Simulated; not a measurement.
# Charge state −1 of V_B-O_P in BP (F-43m), part 2 of 2

One charge state (−1) of a complex in BP (F-43m), run in a cell of 64 host atoms with 1 site emptied and 1 O put on a site of the host.

Plane-wave PAW DFT, HSE06; relaxation and single points of a defect supercell at fixed charge in a uniform background.

So far: Set-up; Relaxation, HSE06.

In doubt: the hybrid run may have settled on a false gap or state (step 2), so the values of those runs are not to be relied on.

## (2) Relaxation, HSE06 (continued)

Level of this step: plane-wave PAW DFT, HSE06; relaxation of all atoms of a defect supercell at fixed charge in a uniform background.

Relaxation path:

```
step  energy less that of the first step (eV)  largest force component (eV/Å)
   1                                   0.0000                          1.9565
   2                                  -2.0713                          1.5579
   3                                  -3.1538                          0.4095
   4                                  -3.2159                          0.1163
   5                                  -3.2216                          0.0231
   6                                  -3.2219                          0.0133
   7                                  -3.2218                          0.0297
   8                                  -3.2221                          0.0106
   9                                  -3.2180                          0.1191
  10                                  -3.2223                          0.0074
  11                                  -3.2223                          0.0065
```

Relaxation steps 7, 9 were tried and not accepted.

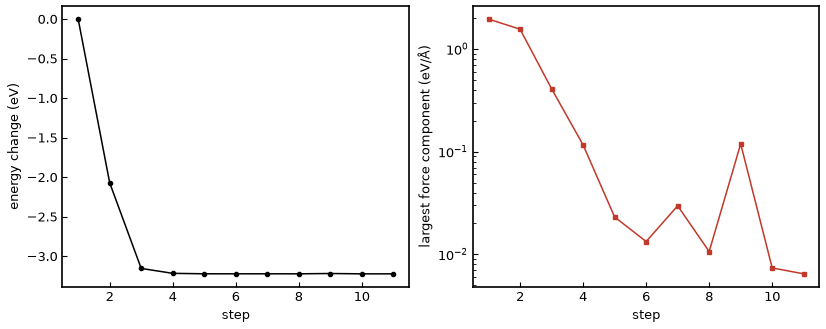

Energy and largest force along the relaxation.

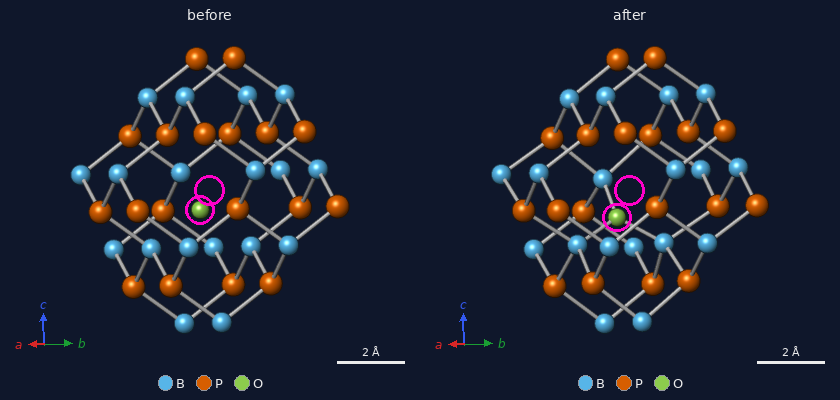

Before and after: the atoms that start within 5 Å of the centre. O8, which moves most, is ringed if it is among them. A ring with no atom in it marks the empty centre.

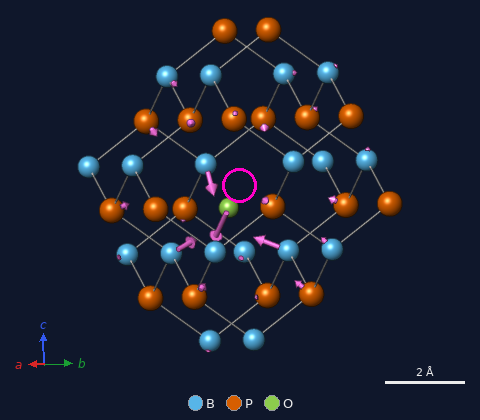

Displacements in the relaxation from the typed sites near the centre, exaggerated, the mean shift taken out; the longest in the cell stands for 0.42 Å. A ring marks the centre wherever it is empty.

The atoms that moved most (Å, from the sites as typed, ahead of the random displacement, the mean shift of all atoms taken out):

```
atom      dx      dy      dz  length
  O8  -0.242  -0.240   0.240   0.417
 B34  -0.207   0.093  -0.093   0.245
 B12   0.086  -0.204  -0.091   0.239
 B19   0.085   0.091   0.203   0.238
 P15   0.026  -0.067  -0.061   0.094
 P23   0.026   0.061   0.067   0.094
 P38  -0.059   0.055  -0.026   0.084
 P37  -0.058   0.026  -0.055   0.084
```

The largest force component ends at 0.0065 eV/Å, within the tolerance of 0.01 eV/Å. The energy fell by 3.22 eV, counted from the randomly displaced start.

Neighbours of the ideal centre at the end:

```
atom  distance (Å)
  O8         1.397
 B34         2.296
 B12         2.299
 B19         2.304
 P46         2.485
 P53         2.489
 P31         2.499
 P15         3.250
 P23         3.256
 P14         3.260
 P37         3.263
 P21         3.263
 P38         3.266
 B42         3.287
 B50         3.293
```

## (3) Single point on the relaxed structure

This run also reports how far each state near the gap is spread, and the spin density at the nuclei.

The input, qm1_M1.point/input.yaml:

```yaml
crystal:
  checkpoint: "../qm1_M1.relax_smeared.run"
  host: checkpoint
total_charge: -1
basis:
  ecutwfc: 420
  xc_grid: 2
hamiltonian:
  xc: hse06
kpoints:
  mp_grid: { grid: [1, 1, 1] }
magnetization:
  spin_polarized: true
  initial_magnetization: 1
  spin_locking: { lock_magnetization: hard }
scf:
  occupations: { method: fermi_dirac, width: 0.01 }
  max_iter: 100
output:
  forces: true
  eigenvalues: true
  charged_corrections:
    epsilon: 9.3
    static_epsilon: 9.45
    defect_position: [0.4375, 0.4375, 0.4375]
  eigenstates: { localisation: true }
  populations: true
  efg: {}
  write_density: true
  write_potential: true
  volumetric_format: npy
checkpoint:
  read: "../qm1_M1.relax_smeared.run"
  write: "../qm1_M1.point.run"
  compress: false
  write_wavefunctions: false
  write_every: 100000
```

Run with:

```bash
$ dft run input.yaml --threads 4 --pin off --max-ram 11304MiB --backend cpu --events-out ev --progress --plain --runs-dir out
```

Numbers of over 12 decimals in the logs are rounded to 6 here.

The log of the run:

```text
[...]
crystal.checkpoint: the structure is that of <dir>, a `relax` run, at its step 11: its result, under hse06 at a charge of -1 e; 63 atoms read, 0 with a starting moment; crystal.structure_sha256 for this input is
[...]
Crystal: 63 atoms, lattice volume = 738.856 Å³
Basis set: ecut = 420 eV, 14411 PW (Γ), exchange–correlation on 128×128×128 points (8 copies of the dense FFT grid, shifted against one another)
Bands: 191, of which v1, the nominal top of the filled ones, is band 128 counted from 1 (127 counted from 0)
Symmetry: 1 space group operations
[...]
k-points: 1
[...]
Stability of the state it starts from, as read at its close in the collinear treatment: not read, because the functional holds exact exchange (a hybrid, or Hartree-Fock), whose exchange loop this test does not read (fock_operator); its run was given moments
[...]
Frozen-core exchange: fock
[...]
SCF iter   2: F=-28854.234698 eV  HF=-28854.234698 eV  |F-HF|=3.27e-11  |Δ(HF+E_count)|=  1.16e-10  Δρ=2.27e-7 (↑9.32e-8 ↓2.27e-7)  dr2=3.77e-10  dr2_m=1.61e-10  M=1.000 μB ∫|m|=1.210 μB  ethr=1.17e-12 (applied; sched 1.00e-12)  ⟨swp⟩=3.0  Hψ=639  notcnv=0
SCF 1 converged in 2 iterations: F = -28854.234698 eV  dr2 = 3.77e-10
[...]
hybrid outer 1: dexx = +2.761e-10 eV, tail = 1.12e-9 eV
[...]
SCF iter   1: F=—  HF=-28854.234698 eV  |F-HF|=—  |Δ(HF+E_count)|=         —  Δρ=3.11e-7 (↑9.82e-8 ↓3.11e-7)  dr2=9.21e-10  dr2_m=2.65e-10  M=1.000 μB ∫|m|=1.210 μB  β_m=0.30  ethr=2.20e-12  ⟨swp⟩=12.0  Hψ=943  notcnv=0
[...]
SCF iter   3: F=-28854.234698 eV  HF=-28854.234698 eV  |F-HF|=5.82e-11  |Δ(HF+E_count)|=  1.46e-10  Δρ=1.34e-7 (↑8.79e-8 ↓1.34e-7)  dr2=6.23e-11  dr2_m=7.52e-11  M=1.000 μB ∫|m|=1.210 μB  ethr=1.20e-12 (applied; sched 1.00e-12)  ⟨swp⟩=3.0  Hψ=644  notcnv=0
SCF 2 converged in 3 iterations: F = -28854.234698 eV  dr2 = 6.23e-11
[...]
hybrid outer 2: dexx = +2.100e-10 eV, tail = 2.94e-10 eV, first dr2_mag = 2.65e-10 eV (risen), Δε = 2.56e-6 eV (about 2.65e-6 eV left of the loop's levels), ΔF = 1.61e-5 eV/Å (tail 3.72e-4)
SCF iter   1: F=—  HF=-28854.234698 eV  |F-HF|=—  |Δ(HF+E_count)|=         —  Δρ=1.47e-7 (↑9.47e-8 ↓1.47e-7)  dr2=9.57e-11  dr2_m=8.83e-11  M=1.000 μB ∫|m|=1.210 μB  β_m=0.30  ethr=1.73e-12 (applied; sched 1.00e-12)  ⟨swp⟩=13.0  Hψ=937  notcnv=0
SCF iter   2: F=-28854.234698 eV  HF=-28854.234698 eV  |F-HF|=5.09e-11  |Δ(HF+E_count)|=  3.64e-11  Δρ=1.16e-7 (↑7.37e-8 ↓1.16e-7)  dr2=3.12e-11  dr2_m=5.56e-11  M=1.000 μB ∫|m|=1.210 μB  ethr=1.17e-12 (applied; sched 1.00e-12)  ⟨swp⟩=2.0  Hψ=637  notcnv=0
SCF 3 converged in 2 iterations: F = -28854.234698 eV  dr2 = 3.12e-11
[...]
Magnetization: 1.0000 μB (128.0000 up, 127.0000 down)
Absolute magnetization: 1.2147 μB (∫|ρ↑−ρ↓|, with the PAW one-centre terms)
[...]
Per-site moments (μB) at R_I (Å): [(0.0016353, 0.805159), (-0.000443403, 0.803344), (0.00213313, 0.803242), [... 60 left out ...]
Free energy (F): -28854.234698 eV
[...]
Internal energy: -28854.234698 eV  (E = F + TS)
E sigma→0 (E₀):  -28854.234698 eV
Fermi energy:    10.017651 (↑ 10.144450, ↓ 10.017651) eV
[...]
--- Forces (eV/Å), atoms counted from 1 ---
  atom   1  B     -0.00016550     0.00035450    -0.00019076
  atom   2  B      0.00093230    -0.00031594     0.00004911
  [... 5 atoms left out ...]
  atom   8  O     -0.00320072    -0.00103568    -0.00565777
  [... 3 atoms left out ...]
  atom  12  B     -0.00080610     0.00559248     0.00234596
  [... 1 atom left out ...]
  atom  14  P     -0.00152861    -0.00255298     0.00084032
  atom  15  P      0.00071297    -0.00072273    -0.00076231
  [... 3 atoms left out ...]
  atom  19  B      0.00065432     0.00065797     0.00191319
  [... 3 atoms left out ...]
  atom  23  P      0.00233965     0.00181009    -0.00034498
  [... 7 atoms left out ...]
  atom  31  P     -0.00175732    -0.00023985    -0.00000205
  [... 2 atoms left out ...]
  atom  34  B      0.00645907    -0.00482300     0.00397666
  [... 11 atoms left out ...]
  atom  46  P     -0.00396992     0.00120396    -0.00204914
  [... 6 atoms left out ...]
  atom  53  P     -0.00511552     0.00177364     0.00139885
  [... 10 atoms left out ...]
  max |Σ_I F_I| component: 1.63e-5 eV/Å
--- PAW observables at the nuclei: V_zz in 10²¹ V/m², potentials from the cell's mean, atoms counted from 1 ---
  [... 14 lines on atoms farther from the defect left out ...]
  atom   8  O  V_zz =   -16.460890   η = 0.0164   by run symmetry: allowed
            electrostatic potential = -621.390391 V   contact ρ = 2150.865000 e/Å³   contact ρ_s (e/Å³): all electrons +0.002991, valence +0.011218
  [... 6 lines on atoms farther from the defect left out ...]
  atom  12  B  V_zz =    +1.516051   η = 0.1793   by run symmetry: allowed
[...]
atom  14  P  V_zz =    +1.976471   η = 0.8039   by run symmetry: allowed
[...]
atom  15  P  V_zz =    +1.633039   η = 0.5663   by run symmetry: allowed
[...]
atom  19  B  V_zz =    +1.523930   η = 0.1785   by run symmetry: allowed
[...]
atom  23  P  V_zz =    +1.633049   η = 0.5643   by run symmetry: allowed
[...]
atom  31  P  V_zz =    -9.622955   η = 0.0300   by run symmetry: allowed
[...]
atom  34  B  V_zz =    +1.459436   η = 0.2339   by run symmetry: allowed
[...]
atom  46  P  V_zz =    -2.434502   η = 0.7705   by run symmetry: allowed
[...]
atom  53  P  V_zz =    -2.360102   η = 0.7994   by run symmetry: allowed
[...]
--- Charged-cell corrections in eV (Makov–Payne, q = -1.000 e, ε = 9.300 of the electrons, 9.450 with the ions) ---
[...]
E_corr1          = +0.242972  (monopole, q²α_M/2εL)
  F Makov-Payne    = n/a  (the rows are of the electrons' constant alone; dft place-levels tells what screens the charge)
[...]
--- Band table (eV) ---
[...]
--- Löwdin populations: 63 sites ---
  site symbol       q [e]    m [muB]
     0      B      3.7024     0.0026
     1      B      3.7141    -0.0007
  [... 5 atoms left out ...]
     7      O      6.3333     0.0036
  [... 3 atoms left out ...]
    11      B      3.2791     0.0019
  [... 1 atom left out ...]
    13      P      4.2997     0.0037
    14      P      4.3035     0.0015
  [... 3 atoms left out ...]
    18      B      3.2794     0.0018
  [... 3 atoms left out ...]
    22      P      4.3034     0.0015
  [... 7 atoms left out ...]
    30      P      4.7236    -0.0028
  [... 2 atoms left out ...]
    33      B      3.2813    -0.0016
  [... 11 atoms left out ...]
    45      P      4.5384     0.3649
  [... 6 atoms left out ...]
    52      P      4.5361     0.3689
  [... 10 atoms left out ...]
  spilling = 0.008040 (of n_electrons = 255.000000)
```

Run time: 2 min. Hardware: 4 threads of Arm Neoverse V1, shared host; peak memory 1.8 GiB.

From eigenstates.tsv, first k-point; energies on the run's zero. The participation number counts the atoms that a state is spread over, of 63; bands count from 0.

```
spin  band  energy (eV)  occupation  participation  largest share on  share
down   121        6.976        1.00           34.8               P31   0.07
down   122        7.117        1.00           15.0               P46   0.14
down   123        8.271        1.00           49.4               P31   0.06
down   124        8.328        1.00           51.9               P53   0.04
down   125        8.716        1.00           62.0               P31   0.02
down   126        9.688        1.00            8.6               P31   0.30
down   127       10.347        0.00            8.7               P53   0.23
down   128       10.789        0.00           35.7               B34   0.07
down   129       10.869        0.00           56.4               P39   0.03
down   130       10.892        0.00           57.0               P39   0.03
down   131       11.020        0.00           55.0               P39   0.03
  up   122        6.944        1.00           22.7               B57   0.10
  up   123        8.139        1.00           32.9               P53   0.09
  up   124        8.228        1.00           42.7               P31   0.09
  up   125        8.695        1.00           62.3                O8   0.02
  up   126        9.273        1.00           12.1               P53   0.19
  up   127        9.517        1.00            7.7               P31   0.33
  up   128       10.772        0.00           35.4               B34   0.07
  up   129       10.858        0.00           56.9               P39   0.03
  up   130       10.876        0.00           57.0               P39   0.03
  up   131       11.006        0.00           55.2               P39   0.03
  up   132       11.151        0.00           53.9               B34   0.03
```

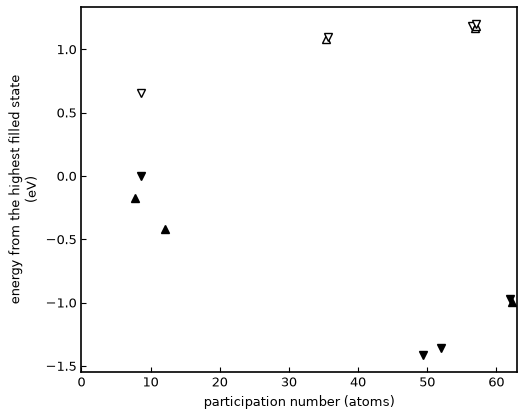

States next to the filling edge at the first k-point: energy against spread. Filled marks are occupied, open marks empty; triangles up and down are the spins.

Under HSE06 at the zone centre alone, the highest filled state is spin down, spread over 9 of 63 atoms, and the lowest empty one, 0.66 eV above it, is spin down, spread over 9 of 63 atoms.

Valence electrons by atom (Löwdin), nearest atoms first, with the excess over far atoms of the same element, which can also hold differences between inequivalent host sites (the log counts sites from 0):

```
atom  distance from the centre (Å)  electrons  excess
  O8                          1.40      6.333       -
 B34                          2.30      3.281  -0.418
 B12                          2.30      3.279  -0.420
 B19                          2.30      3.279  -0.420
 P46                          2.48      4.538   0.287
 P53                          2.49      4.536   0.285
 P31                          2.50      4.724   0.472
 P15                          3.25      4.304   0.052
```

The largest moments in the atoms' spheres: P53 0.13, P46 0.13, B42 0.02, B50 0.02, B33 0.02, P54 0.01 μB.

Isotropic hyperfine couplings from the contact spin densities (Fermi contact term with core polarisation, no dipolar part), the largest:

```
atom  isotope  distance from the centre (Å)  contact spin density (e/Å³)  A (MHz)
 P53      31P                          2.49                         2.50    671.1
 P46      31P                          2.48                         2.48    665.2
 P55      31P                          5.15                        0.203     54.4
 P47      31P                          5.14                        0.202     54.2
 P56      31P                          5.64                        0.189     50.7
 P48      31P                          5.64                        0.186     50.0
 P31      31P                          2.50                       -0.122    -32.9
 P54      31P                          5.13                       0.0839     22.5
 P45      31P                          5.13                       0.0816     21.9
 P37      31P                          3.26                       0.0418     11.2
```

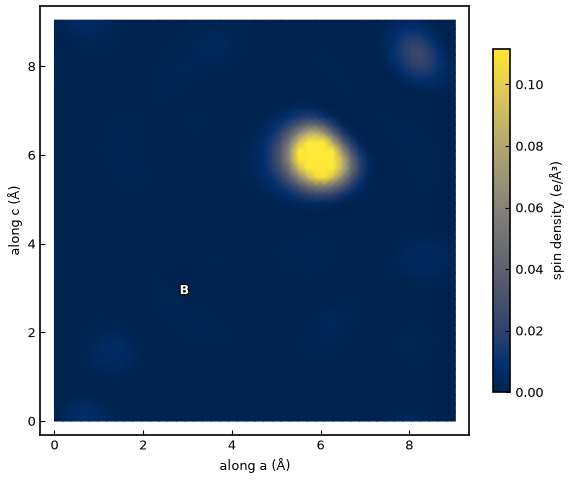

Spin density in the ac plane at fractional y = 0.438, through the centre, with atoms of B within 0.45 Å of it.

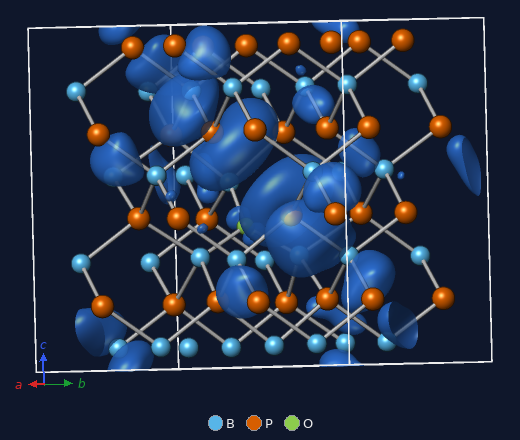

Surface of spin density = 0.0051 e/Å³, which holds about 70 % of the integral of its size. Bonds to atoms that aren't drawn are left out.

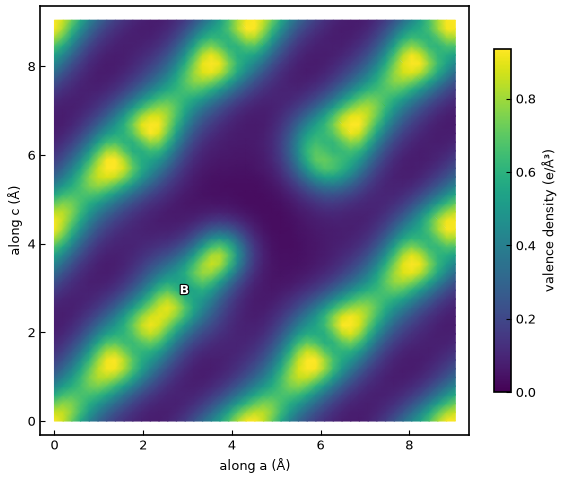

Valence density in the ac plane at fractional y = 0.438, through the centre, with atoms of B within 0.45 Å of it. It is the smooth field of the valence electrons, not physical close to the nuclei.

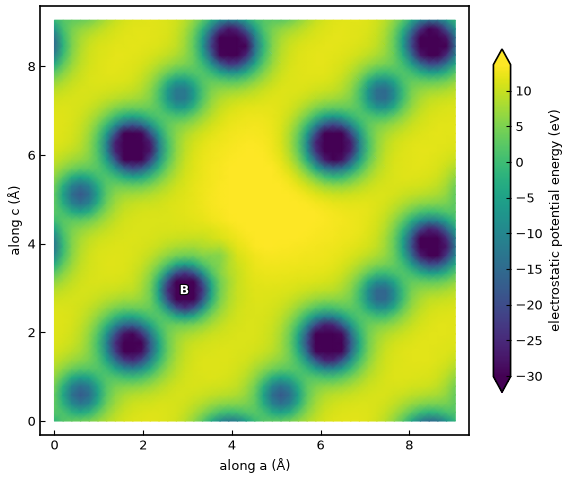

Electrostatic potential energy in the ac plane at fractional y = 0.438, through the centre, with atoms of B within 0.45 Å of it. With pseudopotentials it is smooth inside the atoms' cores, unlike the true potential.

From the caveats of place-levels on the HSE06 run of this state at the zone centre alone, each cut to its opening words:

- charge −1 (1 μB): its energy less the host's errs by more the larger the cell: their exchange is not summed between the same points
- charge −1 (1 μB): how wide its charge is, is not read beside other atoms or cores, and a band state would take no correction
- charge −1 (1 μB): its only k-point is the zone centre, where a defect's energies can be off by tenths of an eV or more
- charge −1 (1 μB): its alignment with the host at atomic sites is doubtful: the mean over the far sites moves by -0.0510 eV from their farther parts to their nearer, more than [...]
- charge −1 (1 μB): its displacements don't fall off away from the defect: farther atoms stand 0.019 Å off the host's places
- charge −1 (1 μB): flagged: stability check not made

## (4) Results

```json
{
 "charge": "−1",
 "total moment": "1.00 μB, locked in the input",
 "energy gained in the first finished relaxation of this state as set up": "3.22 eV, from the randomly displaced start",
 "largest displacement from the ideal sites": "0.42 Å",
 "atoms nearest to the centre": "O 1.40, B 2.30, B 2.30, B 2.30, P 2.48, P 2.49, P 2.50 Å",
 "highest filled state at the first k-point": "spin down, spread over 9 of 63 atoms",
 "lowest empty state at the first k-point": "0.66 eV above it, spin down, spread over 9 of 63 atoms",
 "largest contact hyperfine coupling": "671 MHz (31P, P53)"
}
```

In words: At charge −1 the cell relaxes by 3.22 eV from its start (a figure that depends in part on that start) in its first finished relaxation; after the last one (HSE06) atoms stand up to 0.42 Å from the ideal sites; at the first k-point the highest filled state is spread over 9 of 63 atoms and the lowest empty one lies 0.66 eV above it. place-levels (HSE06) holds charge −1 at 1 μB. The energy fell by 3.222 eV from the randomly displaced start; against the sites as typed, O8 ends farthest off, by 0.42 Å, once the mean shift is taken out. What this leaves open: sampling at the zone centre alone can move energies of charged and open-shell states by tenths of an eV or more in cells of this size.

[Logs are printed without paths, hosts, clocks, repeated set-up lines and the standing remarks that a program may print on its own settings, such as how far it seeks lower states.]

[Hosts, paths, dates, database ids (printed as entryN), source tags and the programs' standing remarks are cut or masked in the printed files.]

[A defect's name tells the site on which it was built; relaxed atoms can leave that site.]

[For some hosts the program warned that the k-mesh of the response run may be too coarse for force constants and the static dielectric constant; such warnings are not shown here.]
